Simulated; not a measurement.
# Free energy of Ag against volume

Silver (Ag, space group Fm3̄m, No. 225). Phonons at six volumes (LDA) give the vibrational free energy that is added to the static energy. Triangles mark the minima; the curves are shifted so that they don't overlap.

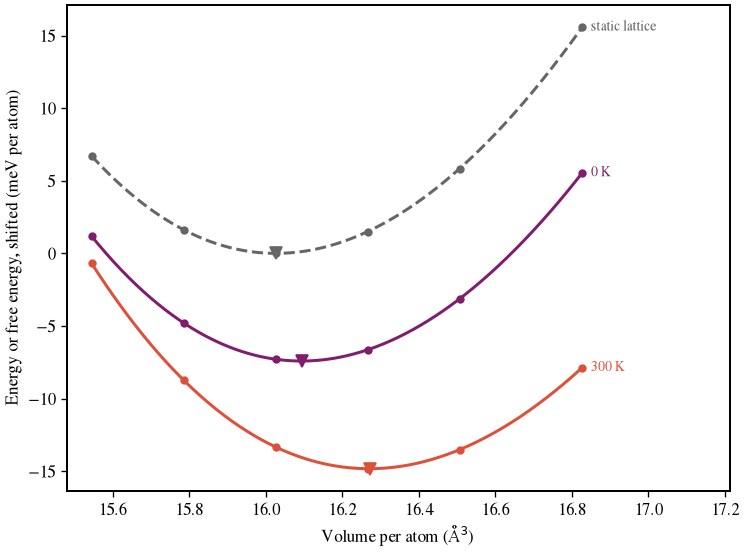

Zero-point vibrations alone move the best volume from 16.03 to 16.09 Å³ per atom, by 0.42 %. At 300 K the minimum lies at 16.27 Å³, 1.1 % above that at 0 K. Where phonons soften on expansion, a larger volume gains entropy, and with temperature that outweighs the elastic cost.

Values given without a source come from calculations.

The run (DFPT phonons, LDA, Ag, 1 atom, k-mesh 20×20×20, cutoff 420 eV, q-mesh 4×4×4) took 93 s on 8 threads of Arm Neoverse V1, shared host.
